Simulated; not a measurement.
# The vacancy V_Si in ThSiO4 (I4_1/amd) at charge −1, part 2 of 2

Aim: the structure, spin and electronic states of V_Si in ThSiO4 (I4_1/amd) with charge −1. The model is a cell of 48 host atoms with 1 Si taken out.

Plane-wave PAW DFT, PBEsol; relaxation and single points of a defect supercell at fixed charge in a uniform background.

So far: Set-up; Relaxation, PBEsol.

**2. Relaxation, PBEsol (continued)**

Level of this step: plane-wave PAW DFT, PBEsol; relaxation of all atoms of a defect supercell at fixed charge in a uniform background.

Step by step:

```
step  energy less that of the first step (eV)  largest force component (eV/Å)
   1                                   0.0000                          3.5404
   2                                  -0.7870                          2.4139
   3                                  -1.7859                          0.5016
   4                                  -1.8906                          0.1095
   5                                  -1.8927                          0.0636
   6                                  -1.8936                          0.0135
```

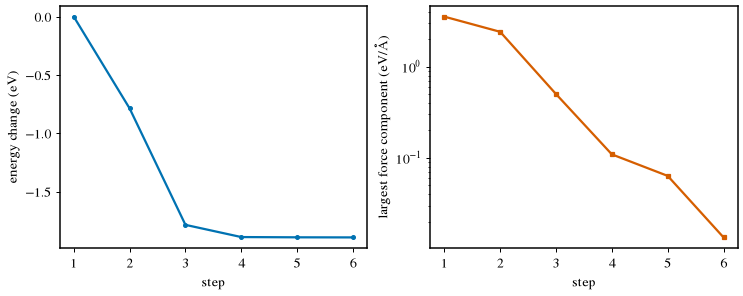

Energy and largest force along the relaxation.

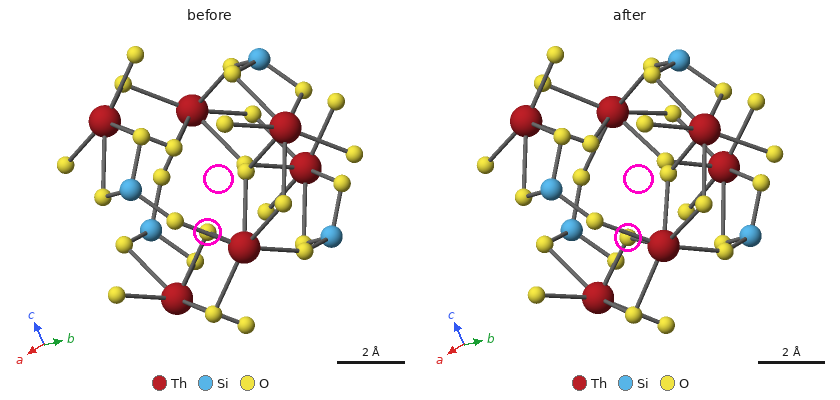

Before and after: the atoms that start within 5 Å of the centre. O30, which moves most, is ringed if it is among them. A ring with no atom in it marks the empty centre.

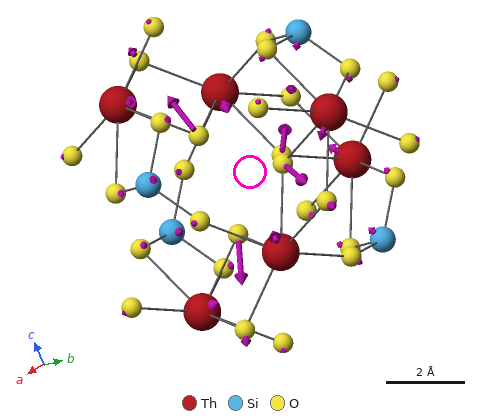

Displacements in the relaxation from the typed sites near the centre, exaggerated, the mean shift taken out; the longest in the cell stands for 0.19 Å. A ring marks the centre wherever it is empty.

The atoms that moved most (Å, from the sites as typed, ahead of the random displacement, the mean shift of all atoms taken out):

```
atom      dx      dy      dz  length
 O30  -0.069  -0.001   0.173   0.186
 O33  -0.001  -0.066  -0.174   0.186
 O46   0.000   0.066  -0.174   0.186
 O17   0.068   0.000   0.172   0.185
 Th4   0.000   0.000  -0.064   0.064
 Th2   0.000   0.000   0.063   0.063
 Th6  -0.048   0.000   0.026   0.055
 Th8   0.048   0.000   0.026   0.054
```

The largest force component ends at 0.0135 eV/Å, within the tolerance of 0.02 eV/Å. The energy fell by 1.89 eV, counted from the randomly displaced start.

Neighbours of the ideal centre at the end:

```
atom  distance (Å)
 O33         1.806
 O30         1.808
 O46         1.809
 O17         1.812
 Th2         3.087
 Th4         3.088
 O37         3.508
 O26         3.511
 O40         3.513
 O23         3.513
```

**3. Levels and charges at this geometry**

This run also reports how far each state near the gap is spread, and the spin density at the nuclei.

The input, qm1_M3.point/input.yaml:

```yaml
crystal:
  checkpoint: "../qm1_M3.relax.run"
  host: checkpoint
total_charge: -1
basis:
  ecutwfc: 420
  xc_grid: 2
hamiltonian:
  xc: pbesol
kpoints:
  mp_grid: { grid: [1, 1, 1] }
magnetization:
  spin_polarized: true
  initial_magnetization: 3
  spin_locking: { lock_magnetization: hard }
scf:
  occupations: { method: fermi_dirac, width: 0.01 }
  max_iter: 80
output:
  forces: true
  eigenvalues: true
  charged_corrections:
    epsilon: [3.7, 3.7, 3.93]
    static_epsilon: [13.47, 13.47, 11.97]
    defect_position: [0.5, 0.5, 0.5]
  eigenstates: { localisation: true }
  populations: true
  efg: {}
checkpoint:
  read: "../qm1_M3.relax.run"
  write: "../qm1_M3.point.run"
  compress: false
  write_wavefunctions: false
  write_every: 100000
```

Command:

```console
> dft run input.yaml --threads 4 --pin off --max-ram 7536MiB --backend cpu --events-out ev --progress --plain --runs-dir out
```

Numbers of over 12 decimals in the logs are rounded to 6 here.

The program printed:

```text
[...]
crystal.checkpoint: the structure is that of <dir>, a `relax` run, at its step 6: its result, under pbesol at a charge of -1 e; 47 atoms read, 0 with a starting moment; crystal.structure_sha256 for this input is
Th: projections on atomic orbitals take those of the free atom [Xe 4f14 5d10] 5f0 6s2 6p6 6d2 7s2, of charge +0.00 (hamiltonian.pseudopotentials.projection_atoms); [...]
Th: output.efg is read without spin–orbit coupling, which moves field gradients at and beside such atoms by some per cent and up to a factor of two; PAW files take it under magnetization.noncollinear and magnetization.spin_orbit
[...]
Crystal: 47 atoms, lattice volume = 640.664 Å³
Basis set: ecut = 420 eV, 12505 PW (Γ), exchange–correlation on 128×128×144 points (8 copies of the dense FFT grid, shifted against one another)
Bands: 207, of which v1, the nominal top of the filled ones, is band 159 counted from 1 (158 counted from 0)
Symmetry: 1 space group operations
[...]
k-points: 1
[...]
Stability of the state it starts from, as read at its close in the collinear treatment: not read negative (Ritz values of 1 − χ₀K, real part plus size of imaginary part, from 0.93 to 0.98, by its mixing steps under no symmetry); [...]
Starting moments: Σ|m| = 3 μB on 47 of 47 sites; this step starts from the density that it was given
[...]
iter 1 solved again at ethr=1.12e-11 eV; its pass at ethr=3.10e-3 eV (dr2=3.55e-8 eV) is discarded
[...]
SCF iter   4: F=-126805.786941 eV  HF=-126805.786941 eV  |F-HF|=1.09e-8  |Δ(HF+E_count)|=  5.09e-10  Δρ=1.22e-6 (↑2.00e-7 ↓1.22e-6)  dr2=1.36e-8  dr2_m=2.13e-9  M=3.000 μB ∫|m|=3.220 μB  ethr=4.10e-12  ⟨swp⟩=3.0  Hψ=790  notcnv=0
SCF 1 converged in 4 iterations: F = -126805.786941 eV  dr2 = 1.36e-8
[...]
SCF converged after 4 iterations
Magnetization: 3.0000 μB (160.0000 up, 157.0000 down)
Absolute magnetization: 3.2263 μB (∫|ρ↑−ρ↓|, with the PAW one-centre terms)
[...]
Per-site moments (μB) at R_I (Å): [(-0.000175367, 0.970357), (0.00689539, 0.944045), (-0.000177377, 0.970292), [... 44 left out ...]
Free energy (F): -126805.786941 eV
[...]
Internal energy: -126805.786875 eV  (E = F + TS)
E sigma→0 (E₀):  -126805.786908 eV
Entropy (-TS):   -0.000066 eV (-0.001 meV/atom)
Fermi energy:    7.479962 (↑ 9.771448, ↓ 7.479962) eV
[...]
--- Forces (eV/Å), atoms counted from 1 ---
  atom   1  Th    -0.00068607    -0.00260394    -0.00085953
  atom   2  Th     0.00240696    -0.00120609     0.01086779
  [... 1 atom left out ...]
  atom   4  Th    -0.00406215     0.00021337    -0.00495853
  [... 12 atoms left out ...]
  atom  17  O      0.00890223    -0.00005182     0.00051590
  [... 5 atoms left out ...]
  atom  23  O      0.00185905     0.00368894    -0.00269153
  [... 2 atoms left out ...]
  atom  26  O      0.00204017    -0.00428879    -0.00145224
  [... 3 atoms left out ...]
  atom  30  O     -0.00013842     0.00109189    -0.00489123
  [... 2 atoms left out ...]
  atom  33  O      0.00163863    -0.00829111     0.00199908
  [... 3 atoms left out ...]
  atom  37  O     -0.00858515    -0.00036617     0.00010093
  [... 2 atoms left out ...]
  atom  40  O      0.00202783     0.00055601     0.00437884
  [... 5 atoms left out ...]
  atom  46  O      0.00019276     0.00991720     0.00109430
  [... 1 atom left out ...]
  max |Σ_I F_I| component: 1.16e-4 eV/Å
--- PAW observables at the nuclei: V_zz in 10²¹ V/m², potentials from the cell's mean, atoms counted from 1 ---
  [... 2 lines on atoms farther from the defect left out ...]
  atom   2  Th V_zz =    +8.422333   η = 0.8586   by run symmetry: allowed
            electrostatic potential = -20414.872804 V   contact ρ = 31035288.492670 e/Å³   contact ρ_s (e/Å³): all electrons +2.772591, valence +2.540605
  [... 2 lines on atoms farther from the defect left out ...]
  atom   4  Th V_zz =    +8.815627   η = 0.9536   by run symmetry: allowed
[...]
atom  17  O  V_zz =    +8.607016   η = 0.6111   by run symmetry: allowed
[...]
atom  23  O  V_zz =    +4.306636   η = 0.4213   by run symmetry: allowed
[...]
atom  26  O  V_zz =    +4.306067   η = 0.4212   by run symmetry: allowed
[...]
atom  30  O  V_zz =    +8.625124   η = 0.6092   by run symmetry: allowed
[...]
atom  33  O  V_zz =    +8.581907   η = 0.6470   by run symmetry: allowed
[...]
atom  37  O  V_zz =    +4.308900   η = 0.4246   by run symmetry: allowed
[...]
atom  40  O  V_zz =    +4.308887   η = 0.4249   by run symmetry: allowed
[...]
atom  46  O  V_zz =    +8.582276   η = 0.6461   by run symmetry: allowed
[...]
F Makov-Payne    = n/a  (the rows are of the electrons' constant alone; dft place-levels tells what screens the charge)
[...]
--- Band table (eV) ---
[...]
--- Löwdin populations: 47 sites ---
  site symbol       q [e]    m [muB]
     0     Th     10.8264    -0.0019
     1     Th     10.8880    -0.0219
  [... 1 atom left out ...]
     3     Th     10.8870    -0.0222
  [... 12 atoms left out ...]
    16      O      6.3343     0.5669
  [... 5 atoms left out ...]
    22      O      6.6285     0.0351
  [... 2 atoms left out ...]
    25      O      6.6285     0.0351
  [... 3 atoms left out ...]
    29      O      6.3339     0.5672
  [... 2 atoms left out ...]
    32      O      6.3327     0.5741
  [... 3 atoms left out ...]
    36      O      6.6287     0.0354
  [... 2 atoms left out ...]
    39      O      6.6287     0.0355
  [... 5 atoms left out ...]
    45      O      6.3328     0.5738
  [... 1 atom left out ...]
  spilling = 0.006905 (of n_electrons = 317.000000)
```

Wall time 13 s (4 threads of Arm Neoverse V2, shared host); peak memory 1.2 GiB; 43 s of CPU time.

From eigenstates.tsv, first k-point; energies on the run's zero. The participation number counts the atoms that a state is spread over, of 47; bands count from 0.

```
spin  band  energy (eV)  occupation  participation  largest share on  share
down   151        7.044        1.00           12.6               O33   0.16
down   152        7.047        1.00           12.8               O30   0.16
down   153        7.120        1.00           11.5               O17   0.17
down   154        7.120        1.00           11.6               O33   0.17
down   155        7.295        1.00           12.8               O17   0.13
down   156        7.401        1.00           13.6               O17   0.13
down   157        7.559        0.00            7.8               O33   0.18
down   158        7.853        0.00            4.8               O33   0.31
down   159        7.857        0.00            4.8               O30   0.31
down   160       12.348        0.00           14.7               Th1   0.15
down   161       12.520        0.00            6.6               Th3   0.25
  up   154        6.939        1.00           13.0               O31   0.10
  up   155        6.942        1.00           13.2               O32   0.10
  up   156        7.034        1.00           22.5               O17   0.09
  up   157        7.116        1.00           32.5               O17   0.04
  up   158        7.193        1.00           12.0               O33   0.13
  up   159        7.199        1.00           11.9               O30   0.13
  up   160       12.340        0.00           15.2               Th1   0.15
  up   161       12.515        0.00            6.6               Th1   0.25
  up   162       12.599        0.00            6.1               Th1   0.28
  up   163       12.603        0.00            9.7               Th3   0.19
  up   164       12.603        0.00            9.8               Th1   0.19
```

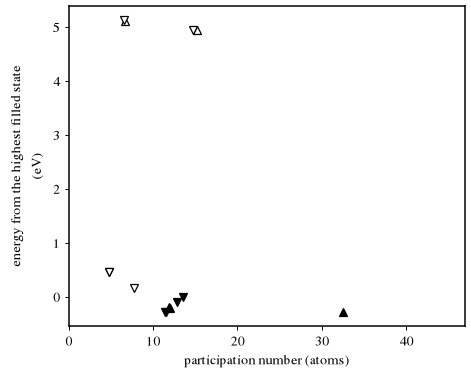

States next to the filling edge at the first k-point: energy against spread. Filled marks are occupied, open marks empty; triangles up and down are the spins.

Under PBEsol at the zone centre alone, the highest filled state is spin down, spread over 14 of 47 atoms, and the lowest empty one, 0.16 eV above it, is spin down, spread over 8 of 47 atoms.

Löwdin populations of the atoms near the centre, and their excess over far atoms of the same element, which can also hold differences between inequivalent host sites (the log counts sites from 0):

```
atom  distance from the centre (Å)  electrons  excess
 O33                          1.81      6.333  -0.311
 O30                          1.81      6.334  -0.310
 O46                          1.81      6.333  -0.311
 O17                          1.81      6.334  -0.309
 Th2                          3.09     10.888   0.062
 Th4                          3.09     10.887   0.061
 O37                          3.51      6.629  -0.015
 O26                          3.51      6.628  -0.015
```

The largest moments in the atoms' spheres: O33 0.54, O46 0.54, O30 0.53, O17 0.53, O19 0.05, O28 0.05 μB.

Contact couplings A = (2/3) μ0 ge μB gN μN ρs / (2S h), for each element's most abundant magnetic isotope:

```
atom  isotope  distance from the centre (Å)  contact spin density (e/Å³)  A (MHz)
 Th2    229Th                          3.09                         2.77     19.7
 Th4    229Th                          3.09                         2.61     18.6
 Th8    229Th                          3.86                         1.84     13.1
 Th6    229Th                          3.87                         1.83     13.0
 Th7    229Th                          3.87                         1.78     12.7
 Th5    229Th                          3.86                         1.78     12.7
 O33      17O                          1.81                        0.344    -10.3
 O46      17O                          1.81                        0.344    -10.3
 O17      17O                          1.81                        0.341    -10.2
 O30      17O                          1.81                        0.340    -10.2
```

From the caveats of place-levels on the PBEsol run of this state at the zone centre alone, each cut to its opening words:

- charge −1 (3 μB): it parts from the run at its places by a charge that spreads by about 2.7 Å along one vector (1.4 Å or more is wide), by its potential at epsilon [3.7, 3.7, [...]
- charge −1 (3 μB): its only k-point is the zone centre, where a defect's energies can be off by tenths of an eV or more
- charge −1 (3 μB): its alignment with the host at atomic sites is doubtful: the cell is too small to show whether the defect's potential has decayed: take a larger one
- charge −1 (3 μB): flagged: stability check not made

**4. Results**

```yaml
charge: −1
total_moment: 3.00 μB, locked in the input
energy_gained_in_the_first_finished_relaxation_of_this_state_as_set_up: 1.89 eV, from the randomly displaced start
largest_displacement_from_the_ideal_sites: 0.19 Å
atoms_nearest_to_the_centre: O 1.81, O 1.81, O 1.81, O 1.81, Th 3.09, Th 3.09 Å
highest_filled_state_at_the_first_k_point: spin down, spread over 14 of 47 atoms
lowest_empty_state_at_the_first_k_point: 0.16 eV above it, spin down, spread over 8 of 47 atoms
largest_moment_in_an_atom_s_sphere: 0.54 μB on O33; 3 others come within a tenth of that
```

At charge −1 the cell relaxes by 1.89 eV from its start (a figure that depends in part on that start) in its first finished relaxation; after the last one (PBEsol) atoms stand up to 0.19 Å from the ideal sites; at the first k-point the highest filled state is spread over 14 of 47 atoms and the lowest empty one lies 0.16 eV above it. place-levels (PBEsol) holds charge −1 at 3 μB (lowest) and 1 μB (0.14 eV over the lowest), and puts (0/−1) at 0.16 eV and (−1/−2) at 0.60 eV above the valence top, with a gap of 4.98 eV. The energy fell by 1.894 eV from the randomly displaced start; against the sites as typed, O30 ends farthest off, by 0.19 Å, once the mean shift is taken out. Against a neutral run at the same places, place-levels reads the difference in charge as wide (2.69 Å where it is widest against the cell, wide from 1.36 Å); the carrier so read can be that of either run. Keep in mind: sampling at the zone centre alone can move energies of charged and open-shell states by tenths of an eV or more in cells of this size; PBEsol makes the gap too small and tends to spread out bound carriers; spin–orbit coupling, which can matter with heavy atoms, is left out.

[Logs are printed without paths, hosts, clocks, repeated set-up lines and the standing remarks that a program may print on its own settings, such as how far it seeks lower states.]

[Hosts, paths, dates, database ids (printed as entryN), source tags and the programs' standing remarks are cut or masked in the printed files.]

[A defect's name tells the site on which it was built; relaxed atoms can leave that site.]

[For some hosts the program warned that the k-mesh of the response run may be too coarse for force constants and the static dielectric constant; such warnings are not shown here.]
